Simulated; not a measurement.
System: NiO (R-3m), space group R-3m.

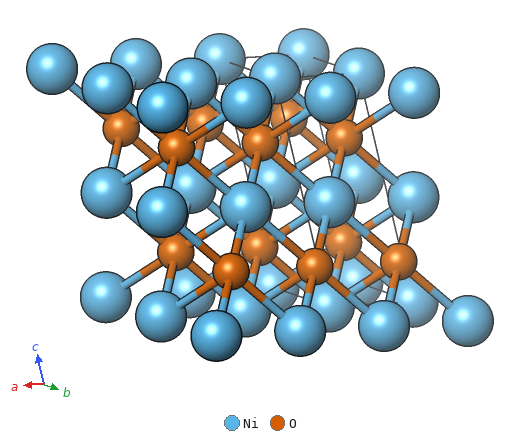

The structure (nickel blue, oxygen orange). Bonds to atoms that aren't drawn are left out. 3×2×1 cells are drawn. Some periodic images of atoms are drawn too.

```xyz
4
Lattice="2.0673 0.0000 -2.0673 2.0673 -2.0673 0.0000 -2.0394 -2.0394 -4.1067" Properties=species:S:1:pos:R:3 pbc="T T T"
Ni    0.0140   -2.0534   -2.0534
Ni    0.0000    0.0000    0.0000
O     0.0209   -2.0464   -4.1137
O     2.0743   -2.0603   -2.0603
```

Computed with an electronic-structure code: DFT PBEsol, scalar-relativistic, plane waves, PAW; PAW set soft_1. Settings: cutoff 420 eV, 12×12×12 k-mesh, Gaussian occupations, smearing width 0.02 eV, collinear spin, PAW set soft 1, starting moments -1.42 1.42 0 0 μB. The run is spin-polarised. The magnetic order is imposed (antiferromagnetic, q = (0.5, 0.5, 0.5), in the reciprocal basis of the primitive cell) and the runs use its cell of 4 atoms, a multiple of the chemical cell, so that Γ here also holds zone-boundary modes of the chemical cell; it can lower the symmetry of the database entry. The magnetic state is the one that the run reached from its starting moments; a lower one was not ruled out. The PAW files were made for PBE and serve the other functionals too.

**Question.** Give the Born charge (rows field, columns displacement) at this level of theory.

Neutrality makes the Born charges add up to zero. The most electronegative element, O, alone carries negative charge. Symmetry leaves 2 kinds of site among the 4 atoms, and equivalent atoms share their principal values. Mean Born charge (rows field, columns displacement): Ni1 2.32, O3 -2.32 e.

Born charge (rows field, columns displacement) (e), principal values of the symmetric part by kind of site:

```csv
atom,atoms with these values,low,middle,high,mean
Ni1,2,2.18,2.18,2.58,2.32
O3,2,-2.58,-2.18,-2.18,-2.32
```

In full for O3:

```
-2.32 -0.13 -0.13
-0.13 -2.32 -0.13
-0.13 -0.13 -2.32
```

Run time: 6.3 min on 4 threads of Arm Neoverse V1, shared host (DFPT phonons, PBEsol, spin-polarised, NiO, 4 atoms, k-mesh 12×12×12, cutoff 420 eV).

[Logs are printed without paths, hosts, clocks, repeated set-up lines and the standing remarks that a program may print on its own settings, such as how far it seeks lower states.]

[Hosts, paths, dates, database ids (printed as entryN), source tags and the programs' standing remarks are cut or masked in the printed files.]
